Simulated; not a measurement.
# Which band structure is which?

MoS₂ and WS₂ in one structure type (R3m), both from an r²SCAN calculation by the program. They differ in one element alone, Mo and W, which stand in one column of the periodic table. Each panel has its zero at its own valence-band top.

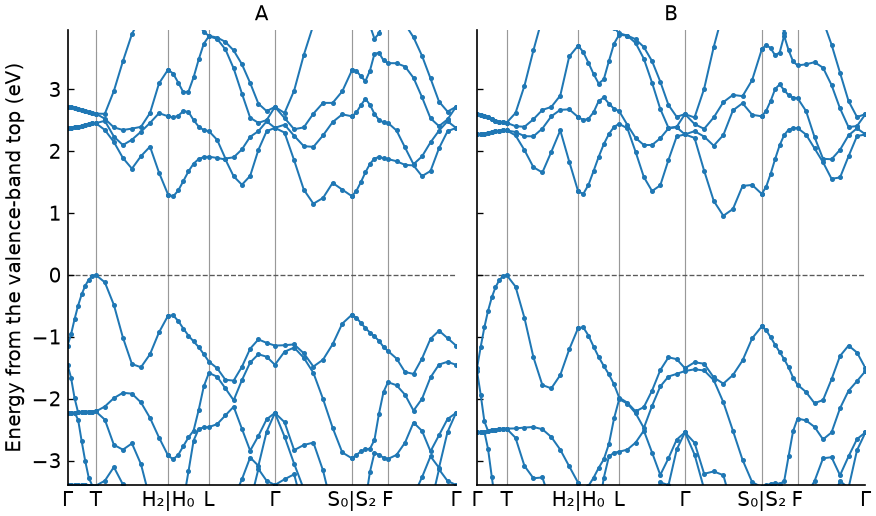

**Which panel shows which compound? The gap falls down the column in these runs.**

A is MoS₂ and B is WS₂.

| compound | a (Å) | gap on the path (eV) | kind | valence top | conduction bottom |
| --- | --- | --- | --- | --- | --- |
| MoS₂ | 3.14 | 1.15 | indirect | T | between S₀ and Γ (about 50 % of the way from S₀) |
| WS₂ | 3.13 | 0.96 | indirect | T | between S₀ and Γ (about 50 % of the way from S₀) |

Both gaps are indirect on this path. Spin–orbit coupling is left out, which matters most for the heaviest of them.

Measured cost of the runs behind these results (3 atoms, cutoff 500 eV), on shared hosts:

| run | level | formula | k-mesh | dense mesh | hardware | wall time |
| --- | --- | --- | --- | --- | --- | --- |
| SCF, dense-mesh levels and bands, from a saved state | r2SCAN | MoS2 | 9×9×9 | 12×12×12 | 8 threads of Arm Neoverse V2 | 5.5 s |
| SCF | r2SCAN+D4 | WS2 | 12×12×12 | – | 2 threads of AMD EPYC 9R45 (Zen 5) | 7.1 s |
| SCF, dense-mesh levels and bands, from a saved state | r2SCAN+D4 | WS2 | 12×12×12 | 18×18×18 | 2 threads of AMD EPYC 9R45 (Zen 5) | 16 s |

Each time is that of one step. Some steps read the files of earlier runs, which need not all be listed here.
